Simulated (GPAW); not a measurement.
# A resonance of the Cu K edge of CuAgO2 (Pmmm) against bond length

The cell was scaled uniformly, with the atoms at fixed fractional places, and the Cu K spectrum of atom 3 (4 O at 1.88 Å (square planar, site symmetry mmm) at V × 1) was computed each time (GPAW, LDA, excited-electron core hole (neutral cell), 16-atom cell with 5.6 Å between holes, 3×3×3 k points, dipole transitions, Gaussian full width 1.55 eV up to 4 eV, rising linearly to 3.5 eV at 25 eV). One of the maxima over 12 eV that can be followed through the series is drawn at random; its energy counts from each run's own zero, the lowest empty level, and is refined by a parabola through three grid points.

| volume | nearest distance R (Å) | maximum (eV) |
| --- | --- | --- |
| V × 0.97 | 1.856 | 23.94 |
| V × 1 | 1.875 | ? |
| V × 1.06 | 1.912 | 22.97 |
| V × 1.09 | 1.930 | 22.69 |

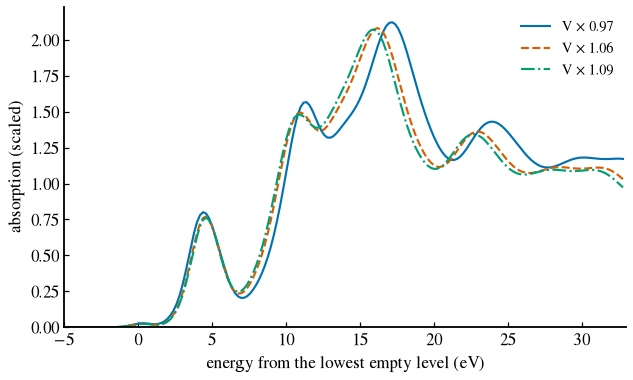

The spectra of the runs whose value is given.

**Question.** A scattering resonance should follow E = a + b/R². Fit this to the given rows and predict the maximum at V × 1.

With x = 1/R²: 0.29030, 0.27354 and 0.26846 Å⁻², mean 0.27743; the mean of E is 23.200 eV. Σ(x − x̄)(E − Ē) = 0.01499 and Σ(x − x̄)² = 0.0002612, so b = 57.4 eV Å² and a = 23.200 − 57.4 × 0.27743 = 7.28 eV. The line passes the given rows within 0.01 eV. At R = 1.875 Å, x = 0.28444 and E = 23.60 eV. The run gives 23.61 eV: the interpolation misses by -0.01 eV, against a total move of 1.25 eV over the series. The offset a shouldn't be read as the rule's energy origin: the zero itself moves with volume. Over so small a range of R any smooth trend fits this form. The hole lies in one spin channel, while the script sums the empty states of both and takes the lower zero; where the two channels are split, this blurs and shifts the curve. The script folds with a Gaussian, whereas the core hole's own line is a Lorentzian, so the onset is too steep and the first peak too high.

Wall times in the study that this comes from, which may hold more runs than are used here (GPAW, LDA, spin-polarised, CuAgO2, cutoff 500 eV), all on 2 MPI ranks of Arm Neoverse V1, shared host:

| run | atoms | k-mesh | spectrum's k-mesh | empty bands | core hole | wall time |
| --- | --- | --- | --- | --- | --- | --- |
| SCF | 8 | 4×4×4 | – | – | – | 3.3 min |
| core-level spectrum | 16 | 3×3×3 | 3×3×3 | 124 | XCH | 9.9 min |
| core-level spectrum | 16 | 3×3×3 | 3×3×3 | 121 | XCH | 10 min |
| core-level spectrum | 16 | 3×3×3 | 3×3×3 | 131 | XCH | 10 min |
| core-level spectrum | 16 | 3×3×3 | 3×3×3 | 135 | XCH | 11 min |

[Hosts, paths, dates, database ids (printed as entryN), source tags and the programs' standing remarks are cut or masked in the printed files.]

[Lists of maxima count a maximum above −3 eV only where it reaches 4 % of the highest in the window and stands out from its surroundings by 2 % of it (1.5 % where it reaches 55 %); shoulders and weaker maxima are passed over, and of the rest the first, up to two pre-edge ones and the few strongest are named.]
